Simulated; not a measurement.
# How the magnetic order of Mn₂SnS₄ melts

Mn₂SnS₄ (space group Cmmm, No. 65); a = 7.353 Å, b = 10.414 Å and c = 3.680 Å. Classical Heisenberg spins (720 of them), simulated by Monte Carlo with exchange couplings computed with LDA with a Hubbard term (U − J = 5.2 eV on Mn, a chosen value on which the result depends).

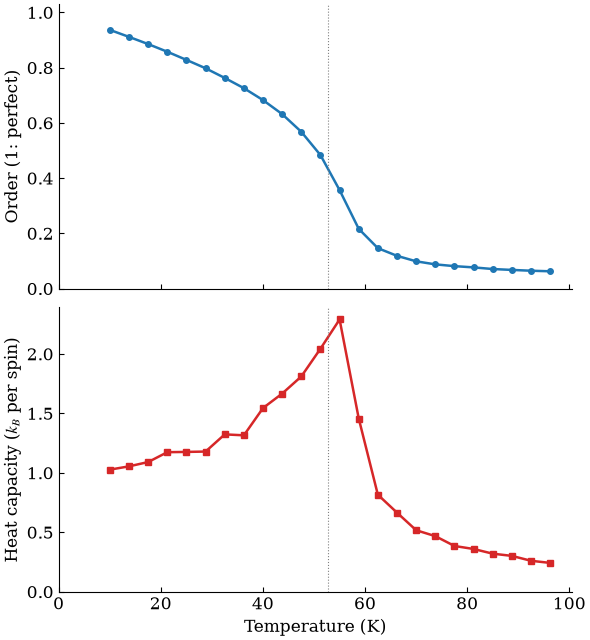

The heat capacity peaks near 53 K, where the antiferromagnetic order breaks down; the grid of temperatures makes this uncertain by some 4 K. Mean-field theory with the same couplings puts the transition at 82 K, about 60 % higher, because it leaves out the fluctuations of neighbouring spins. Couplings and temperature belong to the order that was computed; the real material may order differently. Above the peak a little order remains because the simulated piece of crystal is finite, and the scatter of the points is statistical. Towards low temperature the heat capacity tends to one k_B per spin, not to zero: the spins are classical vectors.

The run says nothing on whether this crystal structure is the stable one.

The run (SCF, exchange couplings and bands, from a saved state, LDA+U, spin-polarised, Mn2SnS4, 7 atoms, k-mesh 6×6×8, cutoff 420 eV) took 22 min on 4 threads of Arm Neoverse V1, shared host. The earlier runs whose files it reads are not counted.
